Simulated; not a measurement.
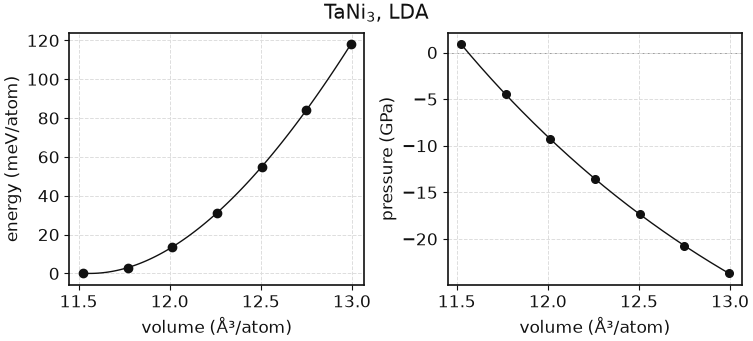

The figure shows the energy and pressure against volume for TaNi₃, space group I4/mmm (No. 139).

Starting cell:
```
CELL_PARAMETERS angstrom
-1.81350 1.81350 3.72750
1.81350 -1.81350 3.72750
1.81350 1.81350 -3.72750
ATOMIC_POSITIONS crystal
Ta 0.00000 0.00000 0.00000
Ni 0.50000 0.50000 0.00000
Ni 0.25000 0.75000 0.50000
Ni 0.75000 0.25000 0.50000
```

How it was computed, with an electronic-structure code: all-electron LAPW DFT, collinear spins; energies at scaled volumes of the given cell, shape and fractions fixed, counted from the fit's minimum, third-order Birch-Murnaghan fit. Level: LDA, collinear spin.

```
         setting                                   value
          k mesh                                10×10×10
     occupations                             Fermi–Dirac
  smearing width                                 0.05 eV
      potentials  all electron LAPW, scalar relativistic
program settings               basis error eV/atom 0.002
```

> Give the fitted equation-of-state parameters.

A third-order Birch–Murnaghan fit gives V0 = 11.56 Å³/atom, B0 = 265 GPa and B′ = 4.6.

> How does the pressure vary with volume?

It falls from 0.90 GPa at volume 11.52 Å³/atom to −23.70 GPa at 12.99 Å³/atom, and changes sign near 11.56 Å³/atom.

Limits of the calculation: the fit and the printed pressures don't fully agree, or the minimum lies near the end of the range; the program warns: seeded moment not kept; shape and atomic fractions are frozen while scaling, which makes layered, chain and framework solids too stiff.

Cost: the LDA equation of state behind this (4 atoms in its input) needed 8.6 min on 4 threads of Arm Neoverse V2. The host was shared, so the time is rough. The program was a development build.
